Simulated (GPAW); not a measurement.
# H2O+ (SMILES [OH2+]) at UPBE/dzp (scalar-relativistic datasets)

Aim: energy and one-electron properties of H2O+. The job is set up through an ASE script.

The results are computed with GPAW 26.7.0.

2 further runs of the same task are left out: 2 that didn't finish.

### Step 1. Starting point

H2O+ has 3 atoms, charge +1, and is taken as a doublet. SMILES: `[OH2+]`. The shape is that of a GFN2-xTB optimisation.

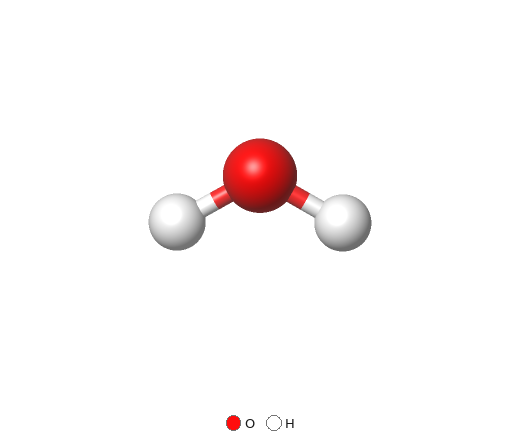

Viewed from a chosen angle; oxygen red, hydrogen white.

### Step 2. Energy and one-electron properties at UPBE/dzp (scalar-relativistic datasets)

File gs.xyz:

```xyz
3

O     -0.257730     0.170410    -0.119700
H      0.490020     0.658280     0.340630
H     -0.232290    -0.828700    -0.220940
```

File gs.py:

```python
from ase.io import read
from gpaw import GPAW

# Geometry
mol = read('gs.xyz')
mol.center(vacuum=4.5)
mol.set_initial_magnetic_moments([1.0, 0.0, 0.0])

# Ground state
calc = GPAW(mode='lcao',
            basis='dzp',
            h=0.18,
            xc='PBE',
            charge=1,
            occupations={'name': 'fermi-dirac', 'width': 0.0, 'fixmagmom': True},
            maxiter=150,
            symmetry='off',
            txt='-')
mol.calc = calc

energy = mol.get_potential_energy()
print(f'Energy = {energy:.5f} eV')
forces = mol.get_forces()
print('Forces (eV/Ang)')
for symbol, f in zip(mol.symbols, forces):
    print(f'{symbol:2} {f[0]:9.4f} {f[1]:9.4f} {f[2]:9.4f}')
print('Moments:', mol.get_magnetic_moments().round(3))
```

Started as:

```
python3 -u gs.py | tee gs.out
```

**Question.** What will come out? Wanted: energy as printed; HOMO energy; LUMO energy; largest force on an atom.

Computed results:

Level: UPBE/dzp (scalar-relativistic datasets).

| quantity | value |
| --- | --- |
| energy as printed (from the program's reference atoms) | -0.8227 eV |
| HOMO energy (highest over α and β) | -20.12 eV |
| LUMO energy (lowest over α and β) | -17.90 eV |
| largest force on an atom | 2.063 eV/Å |

What this shows: The largest force is 2.06 eV/Å: the shape isn't a stationary point for this species at this level.

**Sources of the measured values.**

Rovibronic levels of the Ã⁺ state were measured by PFI-ZEKE photoelectron spectroscopy on a supersonic beam of water in rare gas [1]. Relative to the ground level of the cation, and with linear-molecule bending labels, the term values include 12493.9 ± 1.1 cm⁻¹ for an N = 1 level of Π(060), 13408.8 ± 1.1 cm⁻¹ for the 0₀₀ level of Σ(070) and 14334.4 ± 1.1 cm⁻¹ for the 1₁₁ level of Π(080), F₁ component [1]. These three agree within 1 cm⁻¹ with earlier experimental values tabulated in the same paper [1]. A level at 9920.5 ± 1.1 cm⁻¹ is assigned tentatively to 1₀₁ of Σ(030), from the only line observed and by analogy with Σ(070) [1]. All four levels contain several quanta of bending, so none of them gives the separation of the two potential minima; the matching calculation is one of rovibronic levels with Renner–Teller coupling, not a difference of static energies.

The geometry was retrieved by laser-induced electron diffraction (FT-LIED) on isolated molecules in a 3.2 µm laser field [2]. At 3.4 V/Å, Gaussian fits to the Fourier spectrum give an O–H distance of 1.24 ± 0.08 Å and an H–H distance of 2.04 ± 0.08 Å, from which the H–O–H angle is 111 ± 7° [2]. At 2.5, 3.1 and 3.8 V/Å the O–H distances are 1.14, 1.21 and 1.35 Å, with angles of 115, 117 and 109° [2]. The retrieved bond length rises with field, though the steps between neighbouring fields are comparable with the uncertainty quoted at 3.4 V/Å; the angles differ by little more than the uncertainty quoted at 3.4 V/Å. These are structures of the field-dressed cation: the usual field-free bond length is about 1.0 Å, so a calculation without the field should give a distinctly shorter bond.

Sources

[1] "High-resolution photoelectron-spectroscopic investigation of the H$_2$O$^+$ cation in its ${\mathrm {\tilde A^+}}$ electronic state" (2017, arXiv:1705.00974)
[2] "Imaging an isolated water molecule using a single electron wave packet" (2019, arXiv:1906.06998)

Run time: the GPAW run behind this (3 atoms in its input) took 9.8 s on one thread of Arm Neoverse V1. The host was shared, so the time is rough.
